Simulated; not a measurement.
# Paramagnetic NMR shifts of LiNiPO₄ against temperature

LiNiPO₄ in the monoclinic space group Pc. Its Ni ions each carry a spin of 1, and some of their spin density reaches the other nuclei. That density was computed with PBEsol (U = 5 eV on Ni), relaxed atoms and all moments parallel, and scaled down to the polarisation that a field gives above the ordering temperature, as S(S + 1)/(T − θ), with θ set to zero, which leaves the size of the shifts rough.

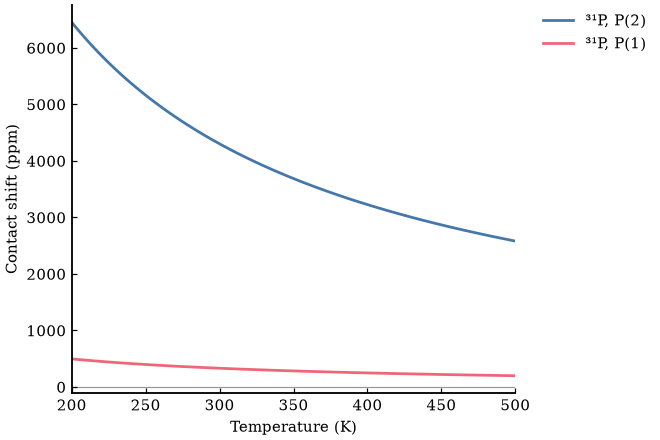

Of the nuclei drawn, P(2) shifts most, from 5870 ppm at 220 K to 2690 ppm at 480 K. Nearest Ni atoms: two at 2.99 Å from P(2); one at 2.96 Å from P(1). With θ = 0 each shift is proportional to 1/T, which is Curie's law; couplings between the moments change that. Li and O are not drawn. A line that moves so with temperature is how one tells a paramagnetic shift from an ordinary chemical shift, which hardly moves. Orbital shifts and those from an anisotropic g aren't included. NMR of LiNiPO₄ has been measured on another structure (Pnma).

Run time: 4.4 min on 4 threads of Arm Neoverse V1, shared host (SCF and fields at the nuclei, PBEsol+U, spin-polarised, LiNiPO4, 28 atoms, k-mesh 3×4×3, cutoff 420 eV).
